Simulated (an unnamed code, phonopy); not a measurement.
# Grüneisen parameters and expansion of HfS2 (P-3m1), part 5 of 5

Aim: how the vibrations of HfS2 shift with volume, and the expansion that follows. The starting cell is a computed one from a database.

unnamed code; DFT LDA, scalar-relativistic, plane waves, PAW; PAW set soft_1.

So far. Step 14 (Lattice dynamics at this volume, V/V0 0.97): No mode is imaginary beyond numerical noise at the solved wavevectors. The highest zone-centre mode (no LO–TO term) moved by +2.2 % for a volume change of -3.0 %. Step 16 (Phonons, V/V0 1.05): No mode is imaginary beyond numerical noise at the solved wavevectors. The highest zone-centre mode (no LO–TO term) moved by -2.5 % for a volume change of +5.0 %.

## Step 17: How the modes move with volume (continued)

Grüneisen at points, by row, the first 40 of 41 rows:

```
point  branch  frequency (cm⁻¹)  mode Grüneisen parameter
    Γ       4             152.2                      0.67
    Γ       5             263.3                      0.27
    Γ       7             298.2                      0.02
    Γ       8             306.4                      0.33
    Γ       9             332.8                      0.64
    M       1              52.3                      2.41
    M       2              91.5                      0.81
    M       3             151.7                      0.75
    M       4             205.9                      0.22
    M       5             251.1                      0.62
    M       6             261.8                      0.32
    M       7             288.4                      0.65
    M       8             313.7                      0.59
    M       9             338.4                      0.25
    K       1                58                      1.45
    K       2             135.9                      0.38
    K       4             250.9                      0.46
    K       5               259                       0.6
    K       7             303.3                      0.52
    K       9             323.4                      0.25
    A       1              25.5                      6.33
    A       3              49.9                      7.75
    A       4             158.7                      0.91
    A       6             261.3                      0.18
    A       8             326.7                      0.29
    A       9             327.8                      0.55
    L       1              48.4                      1.78
    L       2              93.2                      0.72
    L       3             146.9                      0.58
    L       4               206                      0.11
    L       5             247.6                      0.63
    L       6             262.2                       0.4
    L       7             292.2                      0.69
    L       8             307.1                      0.51
    L       9             342.8                      0.36
    H       1              56.1                      1.23
    H       2             136.8                      0.47
    H       4             250.8                      0.54
    H       5             257.8                       0.5
    H       7             303.8                      0.62
```

## Step 18: Free-energy fit

This step gave:

| Property | Result |
| --- | --- |
| volume expansion coefficient at 300 K | 37.82 1e-6/K |
| isothermal bulk modulus at 300 K | 30.53 GPa |
| C_P at 300 K | 22.77 J/mol-atom/K |
| Grüneisen parameter at 300 K | 0.647 |

Energy (each curve on its own zero) against volume; values in meV/atom:

```
volume (Å³/atom)  static  F at 0 K  F at 300 K  F at 900 K
          20.120     2.2      2.94        4.32        8.22
          20.431    0.52      0.91         1.7        3.88
          20.742       0      0.09        0.32        0.93
          21.053    0.45      0.27       -0.02       -0.87
          21.364    1.68      1.28        0.51       -1.65
          21.779    4.25       3.6        2.27        -1.4
```

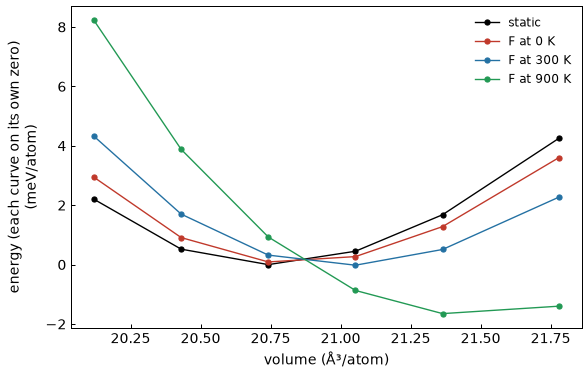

Energy (each curve on its own zero), plotted against volume.

Phonopy-qha, vinet fit of F(V) at each temperature; no electronic free energy. Qha vinet, by row:

```
T (K)  fitted volume (Å³/atom)  alpha_V (1e-6/K)  B_T (GPa)  C_P (J/mol-atom/K)  Grueneisen
  100                    20.87             27.09      31.87               12.58      0.8609
  150                     20.9              32.5      31.52                17.5      0.7389
  200                    20.93             35.41      31.18               20.25      0.6908
  250                    20.97             36.97      30.84               21.82      0.6646
  300                    21.01             37.82      30.53               22.77      0.6469
  350                    21.05             38.28      30.24               23.38      0.6332
  400                    21.09             38.48      29.97               23.81      0.6216
  450                    21.13             38.52      29.73               24.11      0.6111
  500                    21.17             38.44       29.5               24.34      0.6013
  550                    21.21             38.28       29.3               24.51       0.592
  600                    21.25             38.04      29.12               24.65       0.583
  650                    21.29             37.73      28.97               24.76      0.5742
  700                    21.33             37.38      28.83               24.85      0.5656
  750                    21.37             36.99      28.72               24.92      0.5571
  800                    21.41             36.56      28.62               24.99      0.5488
  850                    21.45             36.09      28.55               25.04      0.5405
```

The volume expansion coefficient, phonopy-qha, Vinet by temperature:

```
temperature (K)  volume expansion coefficient, phonopy-qha, Vinet (1e-6/K)
             75                                                       23.1
            125                                                       30.2
            200                                                       35.4
            250                                                       37.0
            325                                                       38.1
            375                                                       38.4
            450                                                       38.5
            500                                                       38.4
            575                                                       38.2
            625                                                       37.9
            700                                                       37.4
            750                                                       37.0
            825                                                       36.3
            875                                                       35.9
```

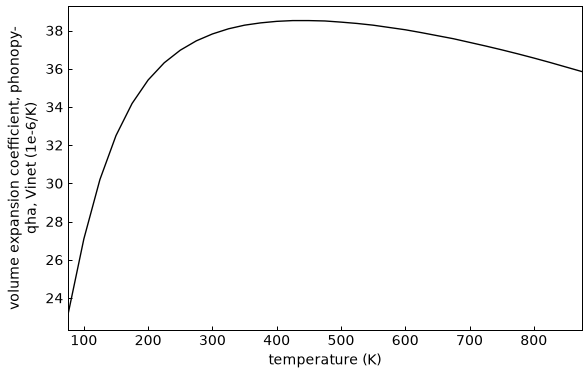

Volume expansion coefficient, phonopy-qha, Vinet, plotted against temperature.

The fit gives a volume expansion of 37.8 × 10⁻⁶/K at 300 K.

## Step 19: Summary of results

```json
{"volume expansion coefficient at 300 K": "37.82 1e-6/K", "isothermal bulk modulus at 300 K": "30.53 GPa", "C_P at 300 K": "22.77 J/mol-atom/K", "Grüneisen parameter at 300 K": "0.647", "mean mode Grüneisen parameter at 300 K": "0.693"}
```

In words: Near room temperature HfS2 expands by 37.8 × 10⁻⁶/K in volume by LDA, with C_P = 22.8 J/(mol K) per mole of atoms and B_T = 30.5 GPa. C_P at room temperature is 91 % of the classical 3R an atom, so the stiffest modes are still partly frozen out. The heat-capacity-weighted Grüneisen parameter goes from 1.31 at 50 K to 0.672 at 800 K. Weighting γ by the density of states and each mode's heat capacity at 300 K, modes below 110 cm⁻¹ give about 54 % of the sum of γC that drives the expansion, those up to 230 cm⁻¹ 13 % and the rest 33 %. Among the labelled points γ is largest for branch 3 at A (49.9 cm⁻¹, 7.8) and smallest for branch 7 at Γ (298 cm⁻¹, 0.02). The interpolation has no quadrupole term, so branches near the zone centre are less sure, since this crystal has sites that are not centres of inversion. The PAW files were made for PBE and are used here under another functional, for which the program regenerates the frozen cores.

Wall times in the study that this comes from, which may hold more runs than are used here (unnamed code, LDA, HfS2, 3 atoms, cutoff 420 eV), all on 1 × NVIDIA GB200 (shared by up to 2 runs) with 18 threads of Arm Neoverse V2, shared host:

| run | k-mesh | q-mesh | runs | wall time |
| --- | --- | --- | --- | --- |
| SCF | 6×6×4 | – | 1 | 1.2 s |
| cell relaxation | 9×9×6 | – | 8 | 3.2 to 10 s each |
| DFPT phonons | 9×9×6 | 3×3×2 | 6 | 23 to 27 s each |

[Logs are printed without paths, hosts, clocks, repeated set-up lines and the standing remarks that a program may print on its own settings, such as how far it seeks lower states.]

[Hosts, paths, dates, database ids (printed as entryN), source tags and the programs' standing remarks are cut or masked in the printed files.]

[A step with changed settings may run another functional than the one named; its input shows which.]

[Of the runs on displaced cells, only some may be shown.]
